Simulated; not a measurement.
## Band gap of CrPbO4 (Crocoite) from density functionals to GW

Wanted: a ladder of band gaps for CrPbO4 (Crocoite), from density functionals to G0W0.

Method: density functionals, hybrids and G0W0, plane waves, PAW.

**Experimental background.**

- Gap 2.3 eV: direct gap from Urbach-type edge fit; optical absorption; 300 K; bulk crystal (20 um platelet cleaved from natural crystal) (“Effects of high-pressure on the structural, vibrational, and electronic properties of monazite-type PbCrO4”, 2011, arxiv:1111.3765).

Report form: the programs' logs are mostly left out.

In doubt: masses and optical values from hybrid runs of this build are listed as unsure (step 8), which bears on the screening that GW takes from such a start.

## 1. The structure

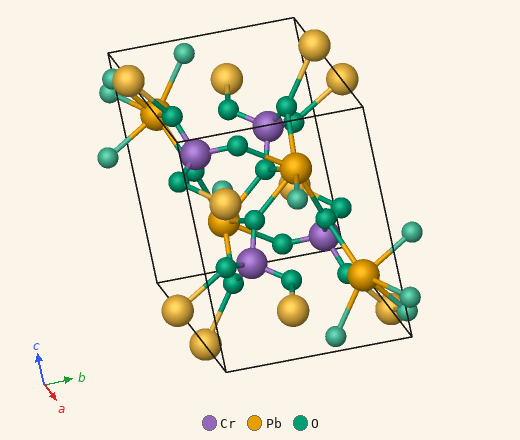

The starting structure, seen slightly off an axis (chromium purple, lead orange, oxygen teal). Some periodic images of atoms are drawn too.

Geometry: measured cell, ions relaxed with LDA. The runs that relaxed it are not among those shown. Spin-orbit coupling is left out unless a step names it. The default PAW set here is soft_2. Its files were made with PBE.

## 2. LDA on the 4×4×4 mesh

Levels along a band path and on the mesh show where this functional puts the band edges.

This step: DFT, LDA, plane waves, PAW.

input.yaml reads:

```yaml
crystal:
  lattice:
    - [6.79, 0.0, 0.0]
    - [0.0, 7.43, 0.0]
    - [-5.2586571924, 0.0, 6.9533725059]
  atoms:
    - { symbol: Cr, position: [0.6827455781, 0.1648256637, 0.7987421291] }
    - { symbol: Cr, position: [0.3172544219, 0.6648256637, 0.7012578709] }
    - { symbol: Cr, position: [0.3172544219, 0.8351743363, 0.2012578709] }
    - { symbol: Cr, position: [0.6827455781, 0.3351743363, 0.2987421291] }
    - { symbol: Pb, position: [0.1871410961, 0.1341125341, 0.7842370291] }
    - { symbol: Pb, position: [0.8128589039, 0.6341125341, 0.7157629709] }
    - { symbol: Pb, position: [0.8128589039, 0.8658874659, 0.2157629709] }
    - { symbol: Pb, position: [0.1871410961, 0.3658874659, 0.2842370291] }
    - { symbol: O, position: [0.6494316439, 0.0945511798, 0.9623487129] }
    - { symbol: O, position: [0.3505683561, 0.5945511798, 0.5376512871] }
    - { symbol: O, position: [0.3505683561, 0.9054488202, 0.0376512871] }
    - { symbol: O, position: [0.6494316439, 0.4054488202, 0.4623487129] }
    - { symbol: O, position: [0.8549356126, 0.3467126587, 0.8754310506] }
    - { symbol: O, position: [0.1450643874, 0.8467126587, 0.6245689494] }
    - { symbol: O, position: [0.1450643874, 0.6532873413, 0.1245689494] }
    - { symbol: O, position: [0.8549356126, 0.1532873413, 0.3754310506] }
    - { symbol: O, position: [0.1828208078, 0.5129152685, 0.7454805302] }
    - { symbol: O, position: [0.8171791922, 1.0129152685, 0.7545194698] }
    - { symbol: O, position: [0.8171791922, 0.4870847315, 0.2545194698] }
    - { symbol: O, position: [0.1828208078, -0.0129152685, 0.2454805302] }
    - { symbol: O, position: [0.4038137271, 0.2105375638, 0.6106746281] }
    - { symbol: O, position: [0.5961862729, 0.7105375638, 0.8893253719] }
    - { symbol: O, position: [0.5961862729, 0.7894624362, 0.3893253719] }
    - { symbol: O, position: [0.4038137271, 0.2894624362, 0.1106746281] }
kpoints:
  mp_grid: { grid: [4, 4, 4] }
  band_path:
    path:
      - [0.0, 0.0, 0.0]
      - [0.0, 0.5, 0.0]
      - [0.0, 0.5, 0.5]
      - [0.0, 0.0, 0.5]
      - [0.0, 0.0, 0.0]
      - [-0.5, 0.0, 0.5]
      - [-0.5, 0.5, 0.5]
      - [0.0, 0.5, 0.0]
      - [-0.5, 0.5, 0.0]
      - [-0.5, 0.0, 0.0]
      - [0.0, 0.0, 0.0]
    npoints: 10
hamiltonian:
  xc: lda
scf:
  occupations: { method: fermi_dirac, width: 0.02 }
  n_extra_bands: 12
output:
  eigenvalues: true
  forces: true
  stress: true
```

Launch:

```sh
dft run input.yaml --threads 24 --pin off --max-ram 82944MiB --backend cuda --events-out ev --progress --plain --runs-dir out --devices 1 --max-vram 78GiB
```

Wall time 4 s (1 × NVIDIA GB200 (shared by 2 runs) with 24 threads of Arm Neoverse V2, shared host); peak memory 1.2 GiB.

Numbers from this step:

```
pressure             : -2.933 GPa
filled bands         : 104
gap                  : 1.750 eV
valence top at       : k = (-0.500, 0.000, 0.250)
conduction bottom at : Y_2
least direct gap     : 1.834 eV
```

Over mesh and path the gap is 1.750 eV, from k = (-0.500, 0.000, 0.250) to k = (-0.500, 0.000, 0.000). The least direct gap found is 1.834 eV, at k = (-0.500, 0.000, 0.250).

## 3. LDA+SOC on the 4×4×4 mesh

This run has two-component orbitals with spin-orbit coupling.

This step: DFT, LDA with spin-orbit coupling, plane waves, PAW.

input.yaml, as its differences from that of step 2:

```diff
@@ -38,10 +38,8 @@
       - [0.0, 0.0, 0.5]
-      - [0.0, 0.0, 0.0]
       - [-0.5, 0.0, 0.5]
       - [-0.5, 0.5, 0.5]
-      - [0.0, 0.5, 0.0]
       - [-0.5, 0.5, 0.0]
       - [-0.5, 0.0, 0.0]
-      - [0.0, 0.0, 0.0]
-    npoints: 10
+      - [-0.5, 0.0, 0.25]
+    npoints: 1
 hamiltonian:
@@ -49,4 +47,7 @@
 scf:
-  occupations: { method: fermi_dirac, width: 0.02 }
-  n_extra_bands: 12
+  occupations: { method: fixed }
+  n_extra_bands: 24
+magnetization:
+  noncollinear: true
+  spin_orbit: true
 output:
```

It took 4.8 s on 1 × NVIDIA GB200 (shared by 2 runs) with 24 threads; peak memory 2.1 GiB; 42 s of CPU time.

Numbers from this step:

```
pressure             : -3.030 GPa
gap                  : 1.677 eV
valence top at       : k = (-0.500, 0.000, 0.250)
conduction bottom at : Y_2
least direct gap     : 1.760 eV
```

Over mesh and listed points the gap is 1.677 eV, from k = (-0.500, 0.000, 0.250) to k = (-0.500, 0.000, 0.000). The least direct gap found is 1.760 eV, at k = (-0.500, 0.000, 0.250). LDA+SOC against LDA: 1.677 − 1.750 = −0.073 eV, with the same mesh, set of files (read in its fully relativistic form for the spin-orbit run) and cutoff, and both edges at the same k points. The spin-orbit run sees mesh and listed points alone, so its gap is an upper bound: the coupling can move an edge off these points, and the change over the zone, its sign included where it is small, is not known.

## 4. r2SCAN on the 4×4×4 mesh

r2SCAN is a meta-GGA: it depends on the kinetic-energy density as well as on the density and its gradient.

This step: DFT, r2SCAN, plane waves, PAW.

input.yaml, as its differences from that of step 3:

```diff
@@ -45,9 +45,6 @@
 hamiltonian:
-  xc: lda
+  xc: r2scan
 scf:
   occupations: { method: fixed }
-  n_extra_bands: 24
-magnetization:
-  noncollinear: true
-  spin_orbit: true
+  n_extra_bands: 12
 output:
```

The job ended after 3.6 s (1 × NVIDIA GB200 (shared by 2 runs) with 24 threads; peak memory 1.7 GiB).

Numbers from this step:

| Item | Value |
| --- | --- |
| pressure | 1.591 GPa |
| gap | 1.983 eV |
| valence top at | k = (-0.500, 0.000, 0.250) |
| conduction bottom at | Y_2 |
| least direct gap | 2.060 eV |

Over mesh and listed points the gap is 1.983 eV, from k = (-0.500, 0.000, 0.250) to k = (-0.500, 0.000, 0.000). The least direct gap found is 2.060 eV, at k = (-0.500, 0.000, 0.250). r2SCAN against LDA: 1.983 − 1.750 = +0.233 eV. The runs also differ in plane-wave cutoff (420 eV and 500 eV), so how much of this comes from the functional alone is not known.

## 5. HSE06 on the 4×2×2 mesh

HSE06 mixes in a quarter of exact exchange at short range.

This step: DFT, HSE06, plane waves, PAW.

input.yaml, as its differences from that of step 4:

```diff
@@ -31,3 +31,3 @@
 kpoints:
-  mp_grid: { grid: [4, 4, 4] }
+  mp_grid: { grid: [4, 2, 2] }
   band_path:
@@ -45,3 +45,3 @@
 hamiltonian:
-  xc: r2scan
+  xc: hse06
 scf:
@@ -51,3 +51 @@
   eigenvalues: true
-  forces: true
-  stress: true
```

The job ended after 25 s (1 × NVIDIA GB200 (shared by 2 runs) with 24 threads; peak memory 2.7 GiB).

This step gave:

- gap: 2.758 eV
- valence top at: k = (-0.500, 0.000, 0.250)
- conduction bottom at: Y_2
- least direct gap: 2.845 eV
- exact-exchange fraction: 0.25

Over mesh and listed points the gap is 2.758 eV, from k = (-0.500, 0.000, 0.250) to k = (-0.500, 0.000, 0.000). The least direct gap found is 2.845 eV, at k = (-0.500, 0.000, 0.000). On the 4×2×2 mesh alone the same run gives 2.824 eV, so that mesh misses an edge of HSE06: 2.824 − 2.758 = +0.066 eV. HSE06 against LDA: 2.758 − 1.750 = +1.008 eV. The runs also differ in mesh (4×4×4 and 4×2×2), so how much of this comes from the functional alone is not known.

## 6. PBE0 on the 4×2×2 mesh

PBE0 mixes in a quarter of exact exchange at all distances.

This step: DFT, PBE0, plane waves, PAW.

input.yaml, as its differences from that of step 5:

```diff
@@ -45,3 +45,3 @@
 hamiltonian:
-  xc: hse06
+  xc: pbe0
 scf:
```

Run time: 25 s. Hardware: 1 × NVIDIA GB200 (shared by 2 runs) with 24 threads; peak memory 2.5 GiB; 4.1 min of CPU time.

Numbers from this step:

```
gap                     : 3.462 eV
valence top at          : k = (-0.500, 0.000, 0.250)
conduction bottom at    : Y_2
least direct gap        : 3.549 eV
exact-exchange fraction : 0.25
```

Over mesh and listed points the gap is 3.462 eV, from k = (-0.500, 0.000, 0.250) to k = (-0.500, 0.000, 0.000). The least direct gap found is 3.549 eV, at k = (-0.500, 0.000, 0.250). On the 4×2×2 mesh alone the same run gives 3.535 eV, so that mesh misses an edge of PBE0: 3.535 − 3.462 = +0.073 eV. PBE0 against HSE06: 3.462 − 2.758 = +0.704 eV, with the same mesh, files and cutoff, and both edges at the same k points.

## 7. G0W0@LDA, 2×2×2 mesh, 918 empty bands, screening to 110 eV

G0W0 replaces the xc potential by a self-energy built once from the orbitals of the start. Levels are corrected in the window of bands that the input names, at points of the mesh.

This step: G0W0 on LDA, plane waves, PAW.

input.yaml, as its differences from that of step 6:

```diff
@@ -31,21 +31,12 @@
 kpoints:
-  mp_grid: { grid: [4, 2, 2] }
-  band_path:
-    path:
-      - [0.0, 0.0, 0.0]
-      - [0.0, 0.5, 0.0]
-      - [0.0, 0.5, 0.5]
-      - [0.0, 0.0, 0.5]
-      - [-0.5, 0.0, 0.5]
-      - [-0.5, 0.5, 0.5]
-      - [-0.5, 0.5, 0.0]
-      - [-0.5, 0.0, 0.0]
-      - [-0.5, 0.0, 0.25]
-    npoints: 1
+  mp_grid: { grid: [2, 2, 2] }
 hamiltonian:
-  xc: pbe0
+  xc: lda
 scf:
   occupations: { method: fixed }
-  n_extra_bands: 12
-output:
-  eigenvalues: true
+gw:
+  n_empty_bands: 918
+  ecut_chi: 110.0
+  qp_bands: [v4, c4]
+  qp_kpoints: band_edges
+  screening: { model: contour_deformation }
```

Elapsed: 16 s, on 1 × NVIDIA GB200 (shared by 2 runs) with 24 threads; peak memory 3.5 GiB; 50 s of CPU time.

This step gave:

| Quantity | Value |
| --- | --- |
| bands summed | 1022 |
| RPA ε∞ on this mesh (eigenvalues) | 4.630, 4.956, 6.658 |
| plane waves in the screening matrix | 921 |
| G0W0 gap over the corrected points | 3.471 eV |
| k of the valence top | -0.5, 0, -0.5 |
| k of the conduction bottom | -0.5, 0, 0 |
| starting gap on the mesh | 1.794 eV |
| Z at the valence top | 0.7324 |
| Z at the conduction bottom | 0.7186 |
| least direct G0W0 gap over the corrected points | 3.550 eV |

Over all 8 irreducible mesh points the G0W0 gap is 3.471 eV, from k = (-0.500, 0.000, -0.500) to k = (-0.500, 0.000, 0.000). The LDA gap of this run on the mesh is 1.794 eV. The two states that bound the G0W0 gap lie that far apart at the start, so the correction of the gap is 3.471 − 1.794 = +1.677 eV. The program marks 27 of the 64 corrected levels as in doubt (energies apart), neither edge state among them.

## 8. G0W0@HSE06, 2×2×2 mesh, 427 empty bands, screening to 66 eV

This step: G0W0 on HSE06, plane waves, PAW.

input.yaml, as its differences from that of step 7:

```diff
@@ -33,3 +33,3 @@
 hamiltonian:
-  xc: lda
+  xc: hse06
 scf:
@@ -37,4 +37,4 @@
 gw:
-  n_empty_bands: 918
-  ecut_chi: 110.0
+  n_empty_bands: 427
+  ecut_chi: 66
   qp_bands: [v4, c4]
```

Run time: 39 s. Hardware: 1 × NVIDIA GB200 (shared by 2 runs) with 24 threads; peak memory 3.1 GiB.

This step gave:

- bands summed: 531
- RPA ε∞ on this mesh (eigenvalues): 3.662, 3.870, 4.712
- plane waves in the screening matrix: 431
- G0W0 gap over the corrected points: 3.843 eV
- k of the valence top: -0.5, 0, -0.5
- k of the conduction bottom: -0.5, 0, 0
- starting gap on the mesh: 2.832 eV
- Z at the valence top: 0.7848
- Z at the conduction bottom: 0.7648
- least direct G0W0 gap over the corrected points: 3.911 eV

Over all 8 irreducible mesh points the G0W0 gap is 3.843 eV, from k = (-0.500, 0.000, -0.500) to k = (-0.500, 0.000, 0.000). The HSE06 gap of this run on the mesh is 2.832 eV. The two states that bound the G0W0 gap lie that far apart at the start, so the correction of the gap is 3.843 − 2.832 = +1.011 eV. G0W0@HSE06 against G0W0@LDA with 531 bands (a further run, in the table below): 3.843 − 3.560 = +0.283 eV, with the same mesh, files and cutoffs, and both edges at the same k points. The program doubts an edge level of G0W0@LDA with 531 bands (2×2×2, soft_2 PAW).

## 9. G0W0@r2SCAN, 2×2×2 mesh, 427 empty bands, screening to 66 eV

This step: G0W0 on r2SCAN, plane waves, PAW.

input.yaml, as its differences from that of step 8:

```diff
@@ -33,3 +33,3 @@
 hamiltonian:
-  xc: hse06
+  xc: r2scan
 scf:
```

Elapsed: 10 s, on 1 × NVIDIA GB200 (shared by 2 runs) with 24 threads; peak memory 3.5 GiB.

Numbers from this step:

| Quantity | Value |
| --- | --- |
| bands summed | 531 |
| RPA ε∞ on this mesh (eigenvalues) | 4.143, 4.426, 5.763 |
| plane waves in the screening matrix | 431 |
| G0W0 gap over the corrected points | 3.579 eV |
| k of the valence top | -0.5, 0, -0.5 |
| k of the conduction bottom | -0.5, 0, 0 |
| starting gap on the mesh | 2.036 eV |
| Z at the valence top | 0.7528 |
| Z at the conduction bottom | 0.7312 |
| least direct G0W0 gap over the corrected points | 3.656 eV |

Over all 8 irreducible mesh points the G0W0 gap is 3.579 eV, from k = (-0.500, 0.000, -0.500) to k = (-0.500, 0.000, 0.000). The r2SCAN gap of this run on the mesh is 2.036 eV. The two states that bound the G0W0 gap lie that far apart at the start, so the correction of the gap is 3.579 − 2.036 = +1.543 eV. G0W0@r2SCAN against G0W0@HSE06 with 531 bands: 3.579 − 3.843 = −0.264 eV. The runs also differ in plane-wave cutoff (420 eV and 500 eV), so how much of this comes from the start alone is not known. The program marks 31 of the 64 corrected levels as in doubt (energies apart), neither edge state among them.

(Part 1 of 2 ends here.)

[Paths, hosts, dates, memory and timing lines, banners, echoed tables and standing remarks are left out of the program output.]

[Logs are printed without paths, hosts, clocks, repeated set-up lines and the standing remarks that a program may print on its own settings, such as how far it seeks lower states.]

[Runs of the session that timed out or met a known fault of the program may be left out.]

[Cells called generated may have been cut or substituted from an entry of the Crystallography Open Database or the Materials Project.]

[Hosts, paths, dates, database ids (printed as entryN), source tags and the programs' standing remarks are cut or masked in the printed files.]

[Where an RPA ε∞ is given, it is that of the G0W0 mesh and is not shown converged in it. Names of k-points follow the symmetry that the program found, which can be lower than the space group named. Band edges on a path are those of the sampled points; other points can move an edge, and change direct to indirect where valleys lie close.]

[Hybrid gaps are those of their k-mesh and are not shown converged in it.]
